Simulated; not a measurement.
**Single-point calculation, with input and output: SiC (part 1 of 2)**

- system: SiC (slab, 20 atoms in the cell)
- method: DFT r2SCAN, scalar-relativistic, plane waves, PAW, no spin polarisation

The structure derives from an entry of the Crystallography Open Database. It belongs to a series of runs on one base structure; here: (1 0 1) slab cut from the bulk. Figures and captions count atoms from 1; the log counts them from 0 in places.

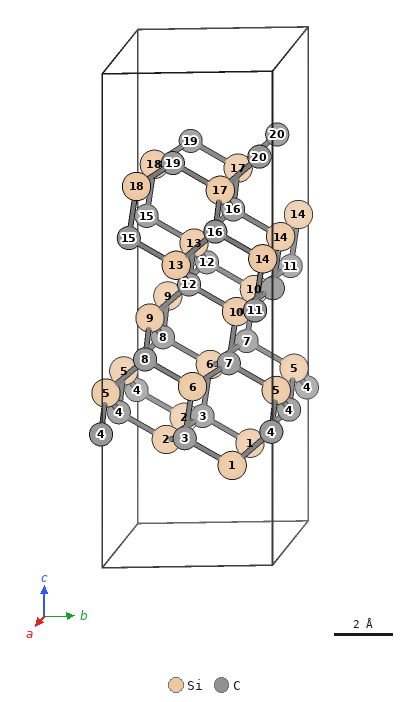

The structure (ball-and-stick view of the 2 × 1 repeat of the cell, with the vacuum cut short, seen slightly off an axis; atoms are numbered from 1 in the order of the input). An atom can appear more than once, as a periodic image.

**Results in brief**

```json
{"quantity": "outcome", "value": "converged"}
{"quantity": "electrons treated", "value": "80"}
{"quantity": "free energy", "value": "−8901.8797 eV"}
{"quantity": "work function, top face", "value": "7.21 eV"}
{"quantity": "work function, bottom face", "value": "4.85 eV"}
{"quantity": "Fermi energy", "value": "1.499 eV"}
{"quantity": "gap on the k-point mesh", "value": "none (metallic)"}
{"quantity": "work function (upper face)", "value": "7.21 eV"}
{"quantity": "largest force (length of the vector)", "value": "3.089 eV/Å"}
{"quantity": "hardware", "value": "2 threads of AMD EPYC (Zen 5), 32 GiB of memory available, shared host"}
{"quantity": "wall time", "value": "39 s (CPU time 77 s)"}
{"quantity": "peak memory", "value": "1.7 GiB"}
```

**Notes**

The program warns: the k-point mesh lowers the symmetry that the run can use; the exchange-correlation potential is rough where the density is thin.

**Input file**
```yaml
crystal:
  lattice:
    - [3.075195006, 0.0, 0.0]
    - [-1.537597503, 5.7075920343, 0.0]
    - [0.0, 0.0, 25.6997903428]
  atoms:
    - { symbol: Si, position: [0.8752036701, 0.7504073401, 0.2918311745] }
    - { symbol: Si, position: [0.1433471042, 0.2866942084, 0.307106949] }
    - { symbol: C, position: [0.7282157407, 0.4564314813, 0.3262744624] }
    - { symbol: C, position: [0.9963591748, 0.9927183496, 0.3415502369] }
    - { symbol: Si, position: [0.4840642749, 0.9681285497, 0.3834858216] }
    - { symbol: Si, position: [0.752207709, 0.504415418, 0.3987615962] }
    - { symbol: C, position: [0.3370763455, 0.6741526909, 0.4179291095] }
    - { symbol: C, position: [0.6052197796, 0.2104395592, 0.4332048841] }
    - { symbol: Si, position: [0.0929248797, 0.1858497593, 0.4751404688] }
    - { symbol: Si, position: [0.3610683138, 0.7221366276, 0.4904162433] }
    - { symbol: C, position: [0.9459369503, 0.8918739005, 0.5095837567] }
    - { symbol: C, position: [0.2140803844, 0.4281607688, 0.5248595312] }
    - { symbol: Si, position: [0.7017854845, 0.4035709689, 0.5667951159] }
    - { symbol: Si, position: [0.9699289186, 0.9398578372, 0.5820708905] }
    - { symbol: C, position: [0.5547975551, 0.1095951101, 0.6012384038] }
    - { symbol: C, position: [0.8229409892, 0.6458819784, 0.6165141784] }
    - { symbol: Si, position: [0.3106460893, 0.6212921785, 0.6584497631] }
    - { symbol: Si, position: [0.5787895234, 0.1575790468, 0.6737255376] }
    - { symbol: C, position: [0.1636581599, 0.3273163198, 0.692893051] }
    - { symbol: C, position: [0.431801594, 0.863603188, 0.7081688255] }
basis:
  ecutwfc: 500
kpoints:
  mp_grid: { grid: [9, 5, 1] }
hamiltonian:
  xc: r2scan
scf:
  occupations: { method: gaussian, width: 0.05 }
output:
  forces: true
  stress: true
  eigenvalues: true
  write_density: true
  write_potential: true
  elf: true
  volumetric_format: npy
efield:
  axis: 3
  dipole_correction: true
  ramp_width: 0.04
```

Launched with:
```bash
dft run input.yaml --threads 2 --pin off --max-ram 5120MiB --backend cpu --events-out ev --progress --plain --runs-dir out
```

**What the program printed**
```
Warning: crystal.symmetry: narrowed to the stabiliser of the k-point mesh — unitary ops 2 → 1; excluded 1 operation that carries a point of the 9×5×1 mesh (shift [0, 0, 0]) off the mesh (the run samples exactly the mesh kpoints.mp_grid names, as under crystal.symmetry.detect: false, and its converged state has the mesh's symmetry, not the crystal's; ε∞, the Born charges and the force constants of a linear response (`dielectric:` by the response, `phonons.method: dfpt`) are averaged over those of the crystal's operations that the state keeps within a tolerance, where `mesh_tensors`, `unaveraged_element` or `gamma_mean_max_change_ev_ang2` stands beside them; a row that `dielectric.field_direction` solves alone is averaged likewise, with nothing beside; a Γ-centred mesh of equal divisions is mapped onto itself by every operation and keeps the whole group, as does a half-shifted one under kpoints.further_shifts: images)
Engine: dft, x86_64-unknown-linux-gnu
Pseudopotentials: kind: paw
Pseudopotential: Si, paw, valence charge 4, recommended cutoff 500 eV (meta_gga), Si.paw
Pseudopotential: C, paw, valence charge 4, recommended cutoff 500 eV (meta_gga), C.paw
Functional definition: r2SCAN
  parameter k0 = 0.174
  parameter k1 = 0.065
  parameter a1 = 4.9479
  exchange = r2scan_x(k0 = k0, k1 = k1, a1 = a1)
  correlation = r2scan_c
Crystal: 20 atoms, lattice volume = 451.082 Å³
Basis set: ecut = 500 eV, 11509 PW (Γ), exchange–correlation on 96×180×768 points (64 copies of the dense FFT grid, shifted against one another)
Bands: 60, of which v1, the nominal top of the filled ones, is band 40 counted from 1 (39 counted from 0)
Symmetry: 1 space group operations
k-points: 23 of 45 (time reversal used)
Non-local potential: Si, projectors of the file, l = 0: 2, l = 1: 2, l = 2: 2
Non-local potential: C, projectors of the file, l = 0: 2, l = 1: 2, l = 2: 1
PAW form: soft (Blöchl's): semilocal exchange-correlation on the pseudo side does not see the compensation charge
PAW frozen core: Si, regenerated for the run's functional (the file was generated under x = pbe(κ = 0.804, μ = 0.2195149727645171), c = pbe(β = 0.06672455060314922))
PAW frozen core: C, regenerated for the run's functional (the file was generated under x = pbe(κ = 0.804, μ = 0.2195149727645171), c = pbe(β = 0.06672455060314922))
PAW one-centre angular grid: Si, 302 points (default); XC on 160 Gauss nodes
PAW one-centre angular grid: C, 302 points (default); XC on 239 of its mesh's 2573 points in the sphere
Initial density: superposition of atomic densities (neutral atoms: chi_scale 0, normalization atom), corrected by the library's trained network
Initial wavefunctions: pseudopotential atomic-orbital guess
Functional: x = r2scan, c = r2scan; τ floored in thin density (d = 2e-4 eV/Å³)
SCF iter   1: F=—  HF=-8901.677572 eV  |F-HF|=—  |Δ(HF+E_count)|=         —  Δρ=1.38e-2  dr2=1.57e1  dr2_τ=1.74e0  ethr=1.77e-3  p=-0.194 e·Å  D=-7.80e-2 V/Å  ΔV_dip=2.00 eV  dr2_dipole=1.19e1  V_vac-E_F(+/−)=7.19/5.19 eV  ⟨swp⟩=9.6  Hψ=8807  notcnv=0  defer=223
efield: sawtooth ramp at fractional position 0.9800 (placed from the atoms, in the widest stretch of the axis that holds none; the zero of the levels goes with the place), width 0.0400; the density the first Hamiltonian is built on has a dipole p = -0.194 e·Å; the dipole correction subtracts the counter field D = -7.80e-2 V/Å, which shifts the + side's vacuum level by +2.00 eV against the − side's; the planar-averaged density in the ramp window peaks in size at 8.2e-5 e/Å³
preconditioner: auto → LDOS  [metal: Δε(μ)=0.003 eV  Ē_g=11.657 eV  σ=0.050 eV  W_gap=0.04  n_scr=46 (ndim 8)  ℏωp=15.6 eV  f_vac=0.459  D(μ)=14.65/eV (n_scr^D=106)  β→1.0]
SCF iter   2: F=—  HF=-8901.941660 eV  |F-HF|=—  |Δ(HF+E_count)|=   2.64e-1  Δρ=1.49e-2  dr2=1.30e1  dr2_τ=1.01e-1  ethr=1.77e-3  p=-0.248 e·Å  D=-9.93e-2 V/Å  ΔV_dip=2.55 eV  dr2_dipole=1.03e1  V_vac-E_F(+/−)=7.31/4.76 eV  ⟨swp⟩=2.5  Hψ=2140  notcnv=0  defer=303
SCF iter   3: F=—  HF=-8901.880698 eV  |F-HF|=—  |Δ(HF+E_count)|=   6.10e-2  Δρ=2.87e-3  dr2=6.83e-2  dr2_τ=4.32e-3  ethr=1.77e-3  p=-0.218 e·Å  D=-8.74e-2 V/Å  ΔV_dip=2.25 eV  dr2_dipole=2.29e-3  V_vac-E_F(+/−)=7.18/4.93 eV  ⟨swp⟩=2.0  Hψ=1211  notcnv=0  defer=303
SCF iter   4: F=—  HF=-8901.880821 eV  |F-HF|=—  |Δ(HF+E_count)|=   1.22e-4  Δρ=2.04e-3  dr2=1.63e-1  dr2_τ=8.28e-4  ethr=8.54e-5  p=-0.225 e·Å  D=-9.01e-2 V/Å  ΔV_dip=2.32 eV  dr2_dipole=1.20e-1  V_vac-E_F(+/−)=7.18/4.87 eV  ⟨swp⟩=2.7  Hψ=2213  notcnv=0  defer=287
SCF iter   5: F=—  HF=-8901.880141 eV  |F-HF|=—  |Δ(HF+E_count)|=   6.80e-4  Δρ=1.14e-3  dr2=1.95e-2  dr2_τ=7.60e-5  ethr=8.54e-5  p=-0.225 e·Å  D=-9.03e-2 V/Å  ΔV_dip=2.32 eV  dr2_dipole=6.41e-3  V_vac-E_F(+/−)=7.19/4.87 eV  ⟨swp⟩=1.0  Hψ=1096  notcnv=0  defer=287
SCF iter   6: F=—  HF=-8901.879880 eV  |F-HF|=—  |Δ(HF+E_count)|=   2.61e-4  Δρ=9.63e-4  dr2=3.03e-2  dr2_τ=5.03e-5  ethr=2.44e-5  p=-0.230 e·Å  D=-9.23e-2 V/Å  ΔV_dip=2.37 eV  dr2_dipole=2.19e-2  V_vac-E_F(+/−)=7.22/4.84 eV  ⟨swp⟩=1.3  Hψ=1124  notcnv=0  defer=287
SCF iter   7: F=—  HF=-8901.879742 eV  |F-HF|=—  |Δ(HF+E_count)|=   1.37e-4  Δρ=8.17e-4  dr2=6.24e-3  dr2_τ=4.92e-5  ethr=2.44e-5  p=-0.231 e·Å  D=-9.27e-2 V/Å  ΔV_dip=2.38 eV  dr2_dipole=1.05e-4  V_vac-E_F(+/−)=7.22/4.84 eV  ⟨swp⟩=1.0  Hψ=1094  notcnv=0  defer=287
SCF iter   8: F=—  HF=-8901.879462 eV  |F-HF|=—  |Δ(HF+E_count)|=   2.80e-4  Δρ=3.40e-4  dr2=9.45e-4  dr2_τ=2.62e-5  ethr=7.80e-6  p=-0.232 e·Å  D=-9.30e-2 V/Å  ΔV_dip=2.39 eV  dr2_dipole=3.76e-6  V_vac-E_F(+/−)=7.23/4.84 eV  ⟨swp⟩=1.1  Hψ=1132  notcnv=0  defer=287
SCF iter   9: F=—  HF=-8901.879570 eV  |F-HF|=—  |Δ(HF+E_count)|=   1.07e-4  Δρ=2.46e-4  dr2=2.31e-3  dr2_τ=5.01e-6  ethr=1.18e-6  p=-0.231 e·Å  D=-9.25e-2 V/Å  ΔV_dip=2.38 eV  dr2_dipole=1.71e-3  V_vac-E_F(+/−)=7.22/4.84 eV  ⟨swp⟩=2.6  Hψ=1613  notcnv=0  defer=287  recentre
SCF iter  10: F=—  HF=-8901.879561 eV  |F-HF|=—  |Δ(HF+E_count)|=   8.35e-6  Δρ=1.55e-4  dr2=2.17e-4  dr2_τ=1.42e-6  ethr=1.18e-6  p=-0.230 e·Å  D=-9.22e-2 V/Å  ΔV_dip=2.37 eV  dr2_dipole=8.54e-6  V_vac-E_F(+/−)=7.22/4.85 eV  ⟨swp⟩=1.0  Hψ=1095  notcnv=0  defer=287
SCF iter  11: F=—  HF=-8901.879561 eV  |F-HF|=—  |Δ(HF+E_count)|=   1.79e-7  Δρ=6.53e-5  dr2=5.46e-5  dr2_τ=3.61e-7  ethr=2.71e-7  p=-0.229 e·Å  D=-9.19e-2 V/Å  ΔV_dip=2.36 eV  dr2_dipole=1.21e-6  V_vac-E_F(+/−)=7.21/4.85 eV  ⟨swp⟩=1.7  Hψ=1451  notcnv=0  defer=287
SCF iter  12: F=—  HF=-8901.879671 eV  |F-HF|=—  |Δ(HF+E_count)|=   1.10e-4  Δρ=4.05e-5  dr2=5.31e-5  dr2_τ=2.50e-7  ethr=6.82e-8  p=-0.229 e·Å  D=-9.19e-2 V/Å  ΔV_dip=2.36 eV  dr2_dipole=2.68e-5  V_vac-E_F(+/−)=7.21/4.85 eV  ⟨swp⟩=2.2  Hψ=1556  notcnv=0  defer=287
SCF iter  13: F=—  HF=-8901.879671 eV  |F-HF|=—  |Δ(HF+E_count)|=   5.32e-7  Δρ=1.89e-5  dr2=8.72e-6  dr2_τ=5.48e-8  ethr=6.63e-8  p=-0.229 e·Å  D=-9.19e-2 V/Å  ΔV_dip=2.36 eV  dr2_dipole=3.50e-6  V_vac-E_F(+/−)=7.21/4.85 eV  ⟨swp⟩=1.5  Hψ=1118  notcnv=0  defer=287
SCF iter  14: F=—  HF=-8901.879671 eV  |F-HF|=—  |Δ(HF+E_count)|=   2.96e-8  Δρ=8.32e-6  dr2=7.73e-7  dr2_τ=1.82e-8  ethr=1.09e-8  p=-0.229 e·Å  D=-9.19e-2 V/Å  ΔV_dip=2.36 eV  dr2_dipole=1.07e-8  V_vac-E_F(+/−)=7.21/4.85 eV  ⟨swp⟩=2.2  Hψ=1578  notcnv=0  defer=287
SCF iter  15: F=—  HF=-8901.879671 eV  |F-HF|=—  |Δ(HF+E_count)|=   1.78e-8  Δρ=4.73e-6  dr2=5.04e-7  dr2_τ=2.25e-9  ethr=9.66e-10  p=-0.229 e·Å  D=-9.20e-2 V/Å  ΔV_dip=2.36 eV  dr2_dipole=2.67e-7  V_vac-E_F(+/−)=7.21/4.85 eV  ⟨swp⟩=2.3  Hψ=1881  notcnv=0  defer=287
SCF iter  16: F=—  HF=-8901.879671 eV  |F-HF|=—  |Δ(HF+E_count)|=   1.11e-8  Δρ=3.16e-6  dr2=2.41e-7  dr2_τ=5.02e-10  ethr=6.31e-10  p=-0.229 e·Å  D=-9.20e-2 V/Å  ΔV_dip=2.36 eV  dr2_dipole=1.32e-7  V_vac-E_F(+/−)=7.21/4.85 eV  ⟨swp⟩=1.1  Hψ=1203  notcnv=0  defer=287
SCF iter  17: F=—  HF=-8901.879671 eV  |F-HF|=—  |Δ(HF+E_count)|=   6.88e-9  Δρ=2.01e-6  dr2=1.43e-7  dr2_τ=5.85e-10  ethr=3.01e-10  p=-0.229 e·Å  D=-9.20e-2 V/Å  ΔV_dip=2.36 eV  dr2_dipole=1.02e-7  V_vac-E_F(+/−)=7.21/4.85 eV  ⟨swp⟩=1.4  Hψ=1319  notcnv=0  defer=287
SCF iter  18: F=-8901.879671 eV  HF=-8901.879671 eV  |F-HF|=5.98e-9  |Δ(HF+E_count)|=  4.78e-10  Δρ=9.50e-7  dr2=9.76e-9  dr2_τ=5.69e-11  ethr=1.25e-10  p=-0.229 e·Å  D=-9.20e-2 V/Å  ΔV_dip=2.36 eV  dr2_dipole=1.84e-10  V_vac-E_F(+/−)=7.21/4.85 eV  ⟨swp⟩=32.8  Hψ=15821  notcnv=0
SCF 1 converged in 18 iterations: F = -8901.879671 eV  dr2 = 9.76e-9
  greatest PAW one-centre occupation: 0.696 electrons in one spin orbital (limit 2), on the C atom at site 19 (counted from 0), in its partial waves of l = 0
```

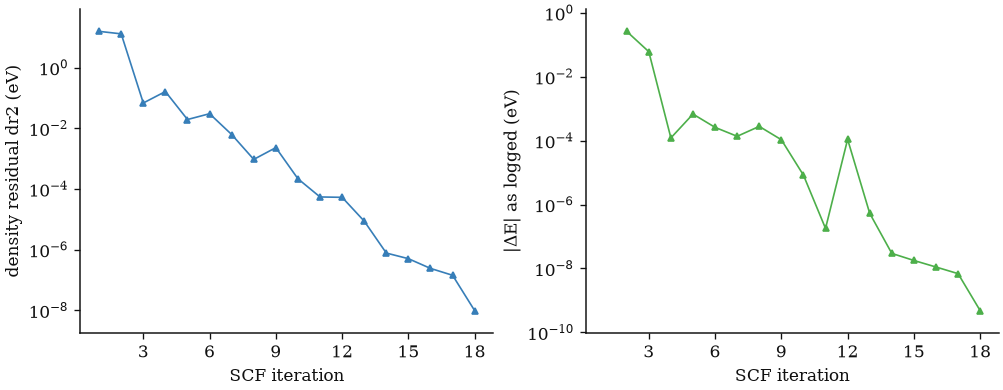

Convergence of the self-consistent field: density residual dr2 and size of the energy change against the SCF iteration. The residual falls unevenly and jumps up by a factor of two or more 2 times on the way down.
